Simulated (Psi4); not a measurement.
**C3H4 (cyclopropene) at PBE0/aug-cc-pVDZ**

What is the vertical ionisation energy of C3H4 (cyclopropene) at PBE0/aug-cc-pVDZ? 

The results are computed with Psi4 1.11.

**The experiment to reproduce.**

From NIST CCCBDB, for the gas: dipole moment 0.45 D.

The results are compared with them further down.

## 1. The structure to begin with

C3H4: 7 atoms, total charge 0, spin state singlet. SMILES: `C1=CC1`. Geometry: relaxed at PBE0-D4/def2-TZVP.

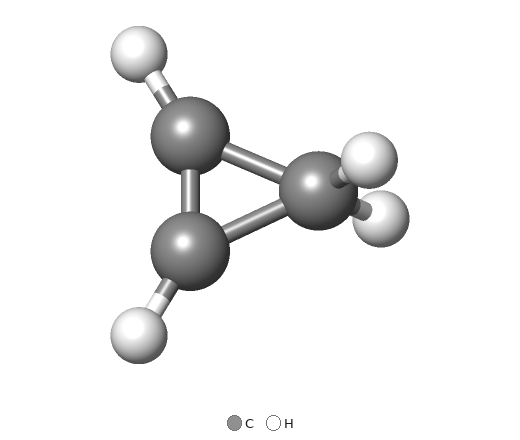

The structure, seen from a chosen angle (carbon grey, hydrogen white).

## 2. Energy and forces at PBE0/aug-cc-pVDZ

calc.dat

```
memory 2200 mb

molecule geom {
  0 1
  C     -0.752090    -0.248530    -0.376670
  C      0.214970     0.558440    -0.641260
  C      0.341100    -0.196810     0.646440
  H     -1.695090    -0.691520    -0.647080
  H      0.670660     1.282600    -1.294370
  H      0.170440     0.318020     1.592540
  H      1.050010    -1.022200     0.720390
  units angstrom
  symmetry c1
}

set {
  basis aug-cc-pVDZ
  puream true
  e_convergence 1e-09
  d_convergence 1e-08
  scf_type pk
  dft_radial_points 99
  dft_spherical_points 590
}

gradient("pbe0")
```

Run with:

```bash
$ psi4 calc.dat calc.out -n 1
```

calc.out, cut to the lines that bear on the results:

```text
[...]
  Running in c1 symmetry.
[...]
  Nuclear repulsion =   64.112493711741223
[...]
  Multiplicity = 1
[...]
  Nalpha       = 11
  Nbeta        = 11
[...]
    Number of basis functions: 105
[...]
   @RKS iter   1:  -116.18080474259591   -1.72898e-01   6.94932e-03 ADIIS/DIIS
[...]
   @RKS iter  11:  -116.48590061445390   -2.33058e-12   3.97736e-10 DIIS
[...]
    Orbital Energies [Eh]
    ---------------------
    Doubly Occupied:
       1A    -10.250696     2A    -10.249386     3A    -10.243555
       4A     -0.903908     5A     -0.619746     6A     -0.582883
       7A     -0.520059     8A     -0.451284     9A     -0.362936
      10A     -0.310157    11A     -0.265342
[...]
  @RKS Final Energy:  -116.48590061445390
   => Energetics <=
    Nuclear Repulsion Energy =             64.1124937117412230
    One-Electron Energy =                -282.1311358438910020
    Two-Electron Energy =                 114.8844915525512249
    DFT Exchange-Correlation Energy =     -13.3517500348553479
    Empirical Dispersion Energy =           0.0000000000000000
    VV10 Nonlocal Energy =                  0.0000000000000000
    Total Energy =                       -116.4859006144538967
[...]
 Multipole Moments:
 ------------------------------------------------------------------------------------
     Multipole            Electronic (a.u.)      Nuclear  (a.u.)        Total (a.u.)
 ------------------------------------------------------------------------------------
 L = 1.  Multiply by 2.5417464519 to convert [e a0] to [Debye]
 Dipole X            :         -0.4719471            0.3856001           -0.0863471
 Dipole Y            :          0.2723067           -0.2224843            0.0498224
 Dipole Z            :         -0.8944043            0.7307669           -0.1636375
 Magnitude           :                                                    0.1916124
[...]
  -Total Gradient:
     Atom            X                  Y                   Z
    ------   -----------------  -----------------  -----------------
       1        0.010247639565     0.007617487544    -0.001378401705
       2       -0.008930715013    -0.008378598725     0.003875002109
       3       -0.001361113137     0.000786899256    -0.002574943027
       4        0.004593330569     0.002159949684     0.001312579278
       5       -0.002223827484    -0.003526566723     0.003177376959
       6        0.000686272612    -0.002139727843    -0.004037502861
       7       -0.003011389601     0.003480442767    -0.000373736298
[...]
```

Wall time 38 s (1 thread of Intel Xeon Platinum 8259CL at 2.50GHz (Skylake/Cascade Lake), shared host); peak memory 1.1 GiB.

## 3. The doublet cation

input.dat

```
memory 2.2 GB

molecule system {
  1 2
  C     -0.752090    -0.248530    -0.376670
  C      0.214970     0.558440    -0.641260
  C      0.341100    -0.196810     0.646440
  H     -1.695090    -0.691520    -0.647080
  H      0.670660     1.282600    -1.294370
  H      0.170440     0.318020     1.592540
  H      1.050010    -1.022200     0.720390
  symmetry c1
  no_reorient
  no_com
}

set {
  reference uks
  puream true
  e_convergence 1e-09
  d_convergence 1e-08
  scf_type pk
  dft_radial_points 99
  dft_spherical_points 590
  maxiter 100
}

result, w = gradient('pbe0/aug-cc-pVDZ', return_wfn=True)
oeprop(w, 'MULLIKEN_CHARGES', 'DIPOLE', 'WIBERG_LOWDIN_INDICES')
print_variables()
```

Run with:

```bash
$ psi4 -i input.dat -o output.dat -n 1
```

output.dat, cut to the lines that bear on the results:

```text
[...]
  Running in c1 symmetry.
[...]
  Nuclear repulsion =   64.112493711741237
[...]
  Multiplicity = 2
[...]
  Nalpha       = 11
  Nbeta        = 10
[...]
    Number of basis functions: 105
[...]
   @UKS iter   1:  -115.99466112720160    1.32453e-02   4.74139e-03 ADIIS/DIIS
[...]
   @UKS iter  11:  -116.12944946032741   -1.07150e-11   8.38165e-09 DIIS
[...]
   @S^2 Observed:                7.533084028E-01
[...]
  @UKS Final Energy:  -116.12944946032741
   => Energetics <=
    Nuclear Repulsion Energy =             64.1124937117412372
    One-Electron Energy =                -275.6799352596725612
    Two-Electron Energy =                 108.5502291125553711
    DFT Exchange-Correlation Energy =     -13.1122370249514617
    Empirical Dispersion Energy =           0.0000000000000000
    VV10 Nonlocal Energy =                  0.0000000000000000
    Total Energy =                       -116.1294494603274075
  UHF NO Occupations:
  HONO-2 :    9  A 1.9996546
  HONO-1 :   10  A 1.9993763
[...]
  -Total Gradient:
     Atom            X                  Y                   Z
    ------   -----------------  -----------------  -----------------
       1        0.051860342889     0.062935130094    -0.044407209021
       2       -0.079724611128    -0.046858706410    -0.008398947681
       3        0.030525903547    -0.017611724462     0.057854707924
       4        0.009144111544     0.003623651041     0.003662318953
       5       -0.003460886052    -0.006902430766     0.007107832329
       6        0.000925131027    -0.005365963823    -0.012966325987
       7       -0.009269759831     0.010179910401    -0.002851936723
[...]
 Multipole Moments:
 ------------------------------------------------------------------------------------
     Multipole            Electronic (a.u.)      Nuclear  (a.u.)        Total (a.u.)
 ------------------------------------------------------------------------------------
 L = 1.  Multiply by 2.5417464519 to convert [e a0] to [Debye]
 Dipole X            :          1.6931718           -1.8521206           -0.1589488
 Dipole Y            :         -0.9769321            1.0686401            0.0917081
 Dipole Z            :          3.2088561           -3.5100907           -0.3012345
 Magnitude           :                                                    0.3527284
[...]
```

Run time: 53 s. Hardware: 1 thread of Intel Xeon Platinum 8259CL at 2.50GHz (Skylake/Cascade Lake), shared host; peak memory 1.1 GiB.

## 4. Outcome

At PBE0/aug-cc-pVDZ:

| quantity | value |
| --- | --- |
| singlet C3H4: total energy | -116.48590 Eh |
| singlet C3H4: dipole moment | 0.49 D |
| singlet C3H4: HOMO energy | -7.22 eV |
| singlet C3H4: LUMO energy | -0.02 eV |
| singlet C3H4: HOMO–LUMO gap | 7.20 eV |
| singlet C3H4: largest force on an atom | 0.660 eV/Å |
| doublet cation: total energy | -116.12945 Eh |
| doublet cation: HOMO energy (highest over α and β) | -15.87 eV |
| doublet cation: LUMO energy (lowest over α and β) | -12.19 eV |
| doublet cation: ⟨S²⟩ | 0.753 |
| doublet cation: largest force on an atom | 4.775 eV/Å |
| vertical ionisation energy (to the doublet cation) | 9.700 eV |

What this shows: The vertical ionisation energy comes to 9.70 eV (224 kcal/mol). The largest force (singlet C3H4) is 0.66 eV/Å: the shape isn't a stationary point for this species at this level. −ε(HOMO) before ionisation, 7.22 eV, is 2.48 eV below this ionisation energy. At PBE0/aug-cc-pVDZ: Experiment gives 0.45 D for the dipole moment (NIST CCCBDB), so the computed value is 0.04 D (8 %) too high. With no_com the log's rotational constants are taken about the origin, not the centre of mass, so they aren't the molecule's. Mulliken charges (doublet cation) run from -0.27 on H4 to +0.66 on C3; in a basis this large or diffuse they mean little.
